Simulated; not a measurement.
# ZnSe: states over the whole Brillouin zone

Is ZnSe a metal, and what do its states look like over the zone? Levels and slopes are computed on a dense mesh; the geometry is as given.

Computed with an electronic-structure code (DFT PBE, scalar-relativistic, plane waves, PAW; levels and slopes on a dense k mesh at the converged density, unless a step's input says otherwise).

**Experimental background.**

From “Alloy Disordering Effects on the Thermal Conductivity and Energy Gap Temperature Dependence of Cd1−xZnxSe Ternary Crystals Grown by the Bridgman Method”, 2023, pmc:10253836, for a bulk crystal of ZnSe at 300 K: band gap 2.695 ± 0.003 eV (an exciton energy, a little under the gap).

The results are compared with them further down.

### 1 The starting structure

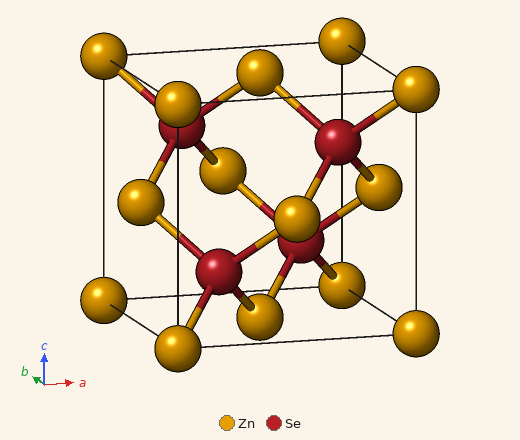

The starting structure, seen slightly off an axis (zinc amber, selenium red). Atoms on the faces are drawn again on the opposite ones. The cell drawn here is the conventional one.

As a file:

```
Zn Se
1.0
     0.00000    2.83380    2.83380
     2.83380    0.00000    2.83380
     2.83380    2.83380    0.00000
Zn Se
1 1
Cartesian
  0.0000 0.0000 0.0000
  4.2507 4.2507 4.2507
```

The structure comes from the Crystallography Open Database and is not relaxed.

### 2 Self-consistency and the dense mesh

input.yaml

```yaml
crystal:
  lattice:
    - [0.0, 2.8338, 2.8338]
    - [2.8338, 0.0, 2.8338]
    - [2.8338, 2.8338, 0.0]
  atoms:
    - { symbol: Zn, position: [0.0, 0.0, 0.0] }
    - { symbol: Se, position: [0.75, 0.75, 0.75] }
basis:
  ecutwfc: 420
kpoints:
  mp_grid: { grid: [12, 12, 12] }
hamiltonian:
  xc: pbe
scf:
  occupations: { method: gaussian, width: 0.05 }
output:
  forces: true
  eigenvalues: true
  eigenstates:
    nscf_kmesh: { grid: [34, 34, 34] }
    top_band: c6
    de_dk: true
    localisation: true
  stress: true
checkpoint:
  write: ck
  compress: false
  write_wavefunctions: false
  write_every: 100000
```

Launch:

```console
$ dft run input.yaml --threads 2 --pin off --max-ram 5120MiB --backend cpu --events-out ev --progress --plain --runs-dir out
```

Output:

```text
Warning: RAYON_NUM_THREADS=2 ignored (pool sized by the plan → 2); use --threads N
Engine: dft, x86_64-unknown-linux-gnu
Pseudopotentials: kind: paw
Pseudopotential: Zn, paw, valence charge 12, recommended cutoff 420 eV (normal), Zn.paw
Pseudopotential: Se, paw, valence charge 16, recommended cutoff 420 eV (normal), Se.paw
Functional definition: PBE
  parameter kappa = 0.804
  parameter beta = 0.06672455060314922
  exchange = pbe_x(kappa = kappa, mu = beta*pi^2/3)
  correlation = pbe_c(beta = beta)
Crystal: 2 atoms, lattice volume = 45.513 Å³
Basis set: ecut = 420 eV, 893 PW (Γ), exchange–correlation on 54×54×54 points (8 copies of the dense FFT grid, shifted against one another)
Bands: 18, of which v1, the nominal top of the filled ones, is band 14 counted from 1 (13 counted from 0)
Symmetry: 24 space group operations
Space group: F-43m (ITA 216), of the structure as read, at distance tolerance 3.6e-5 Å
k-points: 72 of 1728 (time reversal used)
Non-local potential: Zn, projectors of the file, l = 0: 2, l = 1: 2, l = 2: 3, l = 3: 1
Non-local potential: Se, projectors of the file, l = 0: 2, l = 1: 2, l = 2: 3, l = 3: 1
PAW form: soft (Blöchl's): semilocal exchange-correlation on the pseudo side does not see the compensation charge
PAW one-centre angular grid: Zn, 590 points (default); XC on 64 Gauss nodes
PAW one-centre angular grid: Se, 590 points (default); XC on 64 Gauss nodes
Initial density: superposition of atomic densities (neutral atoms: chi_scale 0, normalization atom), corrected by the library's trained network
Initial wavefunctions: pseudopotential atomic-orbital guess
Functional: x = pbe(κ = 0.804, μ = 0.2195149727645171), c = pbe(β = 0.06672455060314922)
SCF iter   1: F=—  HF=-8789.527159 eV  |F-HF|=—  |Δ(HF+E_count)|=         —  Δρ=8.26e-4  dr2=4.58e-4  ethr=1.77e-3  ⟨swp⟩=5.8  Hψ=6592  notcnv=0
preconditioner: auto → none  [insulator: Δε(μ)=1.281 eV  Ē_g=11.916 eV  σ=0.050 eV  W_gap=1.00  n_scr=14 (ndim 8)  ℏωp=23.4 eV  f_vac=0.121  D(μ)=0.00/eV (n_scr^D=0)  ε∞_Penn≈4.8]
SCF iter   2: F=—  HF=-8789.526980 eV  |F-HF|=—  |Δ(HF+E_count)|=   1.78e-4  Δρ=3.81e-4  dr2=3.55e-5  ethr=1.64e-6  ⟨swp⟩=2.0  Hψ=2844  notcnv=0
SCF iter   3: F=—  HF=-8789.527000 eV  |F-HF|=—  |Δ(HF+E_count)|=   1.99e-5  Δρ=1.73e-4  dr2=7.44e-6  ethr=1.27e-7  ⟨swp⟩=2.0  Hψ=2042  notcnv=0
SCF iter   4: F=—  HF=-8789.527000 eV  |F-HF|=—  |Δ(HF+E_count)|=   3.16e-7  Δρ=7.99e-5  dr2=1.15e-6  ethr=2.66e-8  ⟨swp⟩=2.0  Hψ=1872  notcnv=0
SCF iter   5: F=—  HF=-8789.527004 eV  |F-HF|=—  |Δ(HF+E_count)|=   4.01e-6  Δρ=1.61e-5  dr2=1.73e-7  ethr=4.09e-9  ⟨swp⟩=2.0  Hψ=2304  notcnv=0
SCF iter   6: F=—  HF=-8789.527004 eV  |F-HF|=—  |Δ(HF+E_count)|=   1.03e-8  Δρ=4.26e-6  dr2=6.57e-9  ethr=6.18e-10  ⟨swp⟩=2.0  Hψ=2304  notcnv=0
SCF iter   7: F=—  HF=-8789.527004 eV  |F-HF|=—  |Δ(HF+E_count)|=   1.58e-8  Δρ=1.25e-6  dr2=8.77e-10  ethr=2.34e-11  ⟨swp⟩=2.0  Hψ=2304  notcnv=0
SCF iter   8: F=—  HF=-8789.527004 eV  |F-HF|=—  |Δ(HF+E_count)|=  6.29e-10  Δρ=3.24e-7  dr2=4.98e-11  ethr=3.13e-12  ⟨swp⟩=2.0  Hψ=2304  notcnv=0
SCF iter   9: F=-8789.527004 eV  HF=-8789.527004 eV  |F-HF|=0.00e0  |Δ(HF+E_count)|=  3.64e-11  Δρ=4.51e-8  dr2=8.81e-13  ethr=1.00e-12  ⟨swp⟩=5.9  Hψ=5941  notcnv=0
SCF 1 converged in 9 iterations: F = -8789.527004 eV  dr2 = 8.81e-13
NSCF: frozen V_eff on 1059 k-points
SCF converged after 9 iterations
Free energy (F): -8789.527004 eV
Harris-Foulkes:  -8789.527004 eV  (|F-HF|=0.00e0)
Internal energy: -8789.527004 eV  (E = F + TS)
E sigma→0 (E₀):  -8789.527004 eV
Fermi energy:    7.423006 eV
--- Per-component energies (eV) ---
  E_band       = -381.458551
  E_kinetic    = 250.138426
  E_local      = -4390.892093  (includes V_loc(G=0)·N_el)
  E_nonlocal   = 18.344520
  E_hartree    = 2034.663610
  E_xc         = -241.518261
  E_vxc        = -150.311153  (∫ρ·V_xc dr)
  E_paw        = -3739.319471  (= ΣΔE_a)
  E_vpaw       = -178.064534  (= ΣTr[D̂ρ^β])
  E_aug_tail   = -0.000889  (compensation charges beyond the density's cutoff)
  E_ewald      = -2720.942845
  E_smearing   = -0.000000  (= −TS)
  E_closure    = -0.000000  (closes the sum)
  Σ components = -8789.527004   (vs F -8789.527004, Δ=0.00e0)
--- Forces (eV/Å), atoms counted from 1 ---
  atom   1  Zn    -0.00000000     0.00000000    -0.00000000
  atom   2  Se     0.00000000    -0.00000000    -0.00000000
  max |Σ_I F_I| component: 1.71e-16 eV/Å
--- Stress (GPa, compression-positive) ---
        2.103701      -0.000000      -0.000000
       -0.000000       2.103701       0.000000
       -0.000000       0.000000       2.103701
  P = ⅓ Tr σ = 2.1037 GPa (21.037 kbar)
--- Band table (eV; the first three rows and the last of 72) ---
  k-point 0: bands = ["-40.0734", "-40.0734", "-40.0734", "-40.0690", "-40.0690", "-6.4846", "0.2399", "0.2399", "0.2399", "0.6113", "0.6113", "6.7778", "6.7778", "6.7778", "8.0661", "12.5891", "12.5891", "12.5891"]
  k-point 1: bands = ["-40.0734", "-40.0734", "-40.0734", "-40.0690", "-40.0690", "-6.4391", "0.2422", "0.2472", "0.2472", "0.6105", "0.6105", "6.0339", "6.7068", "6.7068", "8.6746", "12.5216", "12.7108", "12.7108"]
  k-point 2: bands = ["-40.0734", "-40.0734", "-40.0734", "-40.0690", "-40.0690", "-6.3103", "0.2562", "0.2665", "0.2665", "0.6095", "0.6095", "4.8742", "6.5254", "6.5254", "9.3285", "12.6541", "12.9911", "12.9911"]
  k-point 71: bands = ["-40.0734", "-40.0733", "-40.0731", "-40.0690", "-40.0689", "-5.4229", "0.3574", "0.4477", "0.5783", "0.5813", "0.9107", "2.0958", "4.0178", "4.1167", "12.2605", "12.3310", "13.7483", "14.4914"]
--- Fermi surface from the table of eigenstates not read: on its mesh, or on one of the eight of every second point, the electrons fill whole bands (an insulator's do; a metal wants a denser output.eigenstates.nscf_kmesh) ---
```

Wall time 16 s (2 threads of Intel Xeon 6975P-C (Granite Rapids), shared host); peak memory 0.77 GiB.

The time includes the short passes below, which read the saved density.

### 3 What the table of eigenstates holds

Levels at named points, in eV from the valence-band top, on the 34×34×34 mesh:

```
band     Γ      X      L  lowest  highest
  12  0.00  -4.75  -5.22   -5.22     0.00
  13  0.00  -2.19  -0.87   -3.15     0.00
  14  0.00  -2.19  -0.87   -2.66     0.00
  15  1.29   2.99   2.54    1.29     5.42
```

### 4 Curvature at the band extrema

A second pass solves small stars of points around each extremum from the saved density; its log was not kept.

input.yaml

```yaml
crystal:
  lattice:
    - [0.0, 2.8338, 2.8338]
    - [2.8338, 0.0, 2.8338]
    - [2.8338, 2.8338, 0.0]
  atoms:
    - { symbol: Zn, position: [0.0, 0.0, 0.0] }
    - { symbol: Se, position: [0.75, 0.75, 0.75] }
basis:
  ecutwfc: 420
kpoints:
  mp_grid: { grid: [12, 12, 12] }
hamiltonian:
  xc: pbe
scf:
  occupations: { method: gaussian, width: 0.05 }
checkpoint:
  read: start.run
  post_process_only: true
output:
  eigenstates:
    kpoints:
      - [0.0, 0.0, 0.0]
      - [0.0, 0.0054122, 0.0054122]
      - [0.0, -0.0054122, -0.0054122]
      - [0.0054122, 0.0, 0.0054122]
      - [-0.0054122, 0.0, -0.0054122]
      - [0.0054122, 0.0054122, 0.0]
      - [-0.0054122, -0.0054122, 0.0]
      - [0.0, 0.0, 0.0]
      - [0.0, 0.0054122, 0.0054122]
      - [0.0, -0.0054122, -0.0054122]
      - [0.0054122, 0.0, 0.0054122]
      - [-0.0054122, 0.0, -0.0054122]
      - [0.0054122, 0.0054122, 0.0]
      - [-0.0054122, -0.0054122, 0.0]
    top_band: c6
    de_dk: true
```

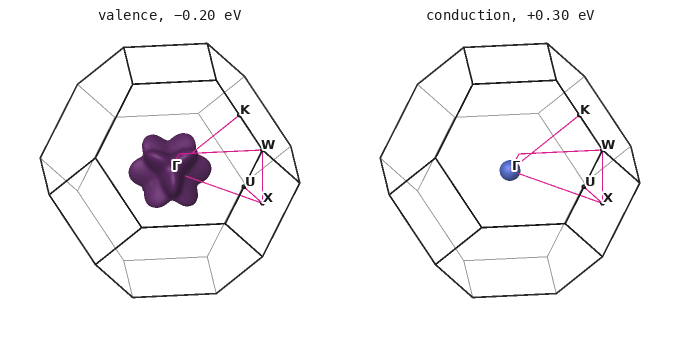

ZnSe in space group F-43m: constant-energy surfaces at both band edges (energies from each edge).

Valence band: one maximum at Γ, three bands meeting there, with masses along x of 0.10 and 0.60 mₑ.

Conduction band: one minimum at Γ, mass 0.097 mₑ in all directions.

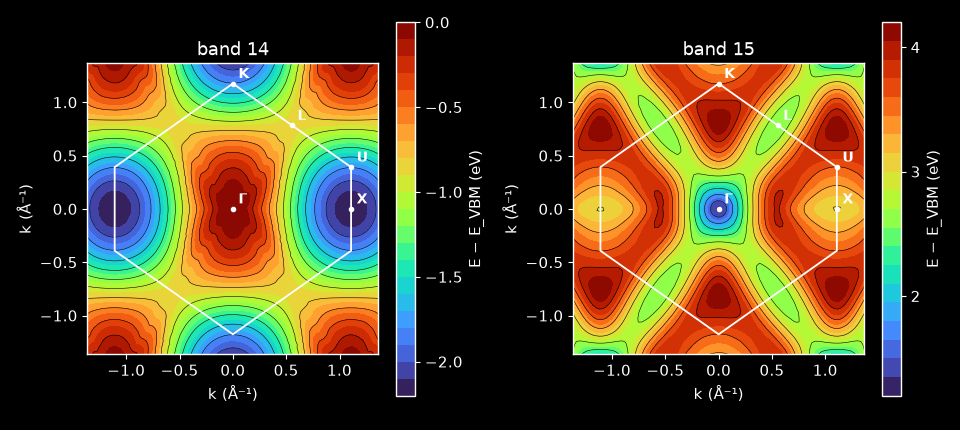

Two bands of ZnSe (F-43m) over the plane through Γ, X and L: the highest mostly filled and the lowest mostly empty one.

### 5 Results

| quantity | value |
| --- | --- |
| gap | 1.29 eV, direct |
| valence top | one maximum at Γ, three bands meeting there, with masses along x of 0.10 and 0.60 mₑ |
| conduction bottom | one minimum at Γ, mass 0.097 mₑ in all directions |

**Reading.** The gap is direct, 1.29 eV at this level of theory, which underestimates gaps. Measured gap of ZnSe: 2.695 eV (an exciton energy, a little under the gap; 300 K; “Alloy Disordering Effects on the Thermal Conductivity and Energy Gap Temperature Dependence of Cd1−xZnxSe Ternary Crystals Grown by the Bridgman Method”, 2023, pmc:10253836). This calculation gives 1.29 eV (-1.41 eV). So large a miss can be the level of theory's own, or it may mean another phase, state or a wrong row. The geometry is not relaxed, and temperature is missing. Spin-orbit coupling, left out here, would split the bands that meet at an edge and change their masses.
